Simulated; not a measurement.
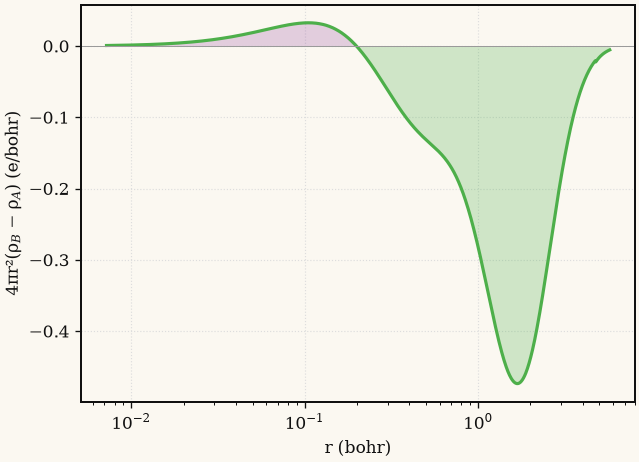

Two charge states of nitrogen were computed: N in [He] 2s2 2p3 (2p1/2: 2, 2p3/2: 1); N⁺ in [He] 2s2 2p2 (open shells shared over both j by 2j + 1). Method: Dirac Kohn-Sham, PBEsol, spin-unpolarised, spherical densities, point nucleus; computed with the in-house radial solver.

The plot shows the radial density of run B less that of run A; on the logarithmic r axis, areas aren't charges.

Assign A and B and describe the change of the density.

A is N in [He] 2s2 2p3 (2p1/2: 2, 2p3/2: 1); B is N⁺ in [He] 2s2 2p2 (open shells shared over both j by 2j + 1). B holds hardly more charge than A anywhere and 1.0 electrons fewer where it is negative (most at r = 1.7 bohr), a net change of −1. The energy of B less that of A is 13.5 eV.

Cost: two timed runs behind this took 0.05 s of wall time each, on one thread (processor not recorded).
